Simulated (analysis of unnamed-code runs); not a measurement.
# Polaron hop: electron on Sc in ScOF

In ScOF (P2₁/c) one electron was added, which traps itself on a Sc atom with the lattice distorted round it. The picture follows the energy (PBEsol+U, 96 atoms) while all atoms move in a straight line from the structure with the electron on one atom to that with it on another, 3.3 Å away, keeping the lowest state found at each point.

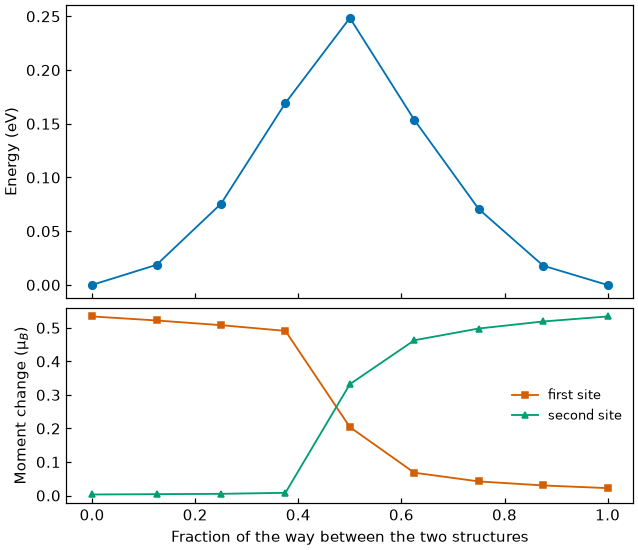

The energy rises to 0.25 eV halfway, and both ends are alike. At the start the electron sits on the first Sc atom, whose moment differs from that in the host by 0.53 μB; at the end it sits on the second. At the top both atoms share it (0.20 and 0.33 μB). The straight line between the structures isn't the lowest path, and only a few of its points were run, so this is a rough figure for the barrier. Both the trapping and the barrier depend on the U that was chosen. Whether ScOF takes this structure at room conditions isn't tested here.

Unless a measurement is named, the values are calculated.

Measured cost of this study's runs, whether or not they are used above (ScOF, 96 atoms, k-mesh 1×1×1, cutoff 420 eV), all on 1 × NVIDIA GB200 (shared by up to 2 runs) with 32 threads of Arm Neoverse V2, shared host:

| run | level | charge | runs | wall time |
| --- | --- | --- | --- | --- |
| relaxation of atoms | PBEsol+U | 0 | 1 | 3.7 s |
| relaxation of atoms | PBEsol+U, spin-polarised | -1 | 2 | 8.1 to 8.5 s each |
| SCF, from a saved state | PBEsol+U, spin-polarised | -1 | 10 | 2.3 to 13 s each |
| SCF | PBEsol+U, spin-polarised | -1 | 1 | 3.2 s |

Each time is that of one step. Some steps read the files of earlier runs, which need not all be listed here.
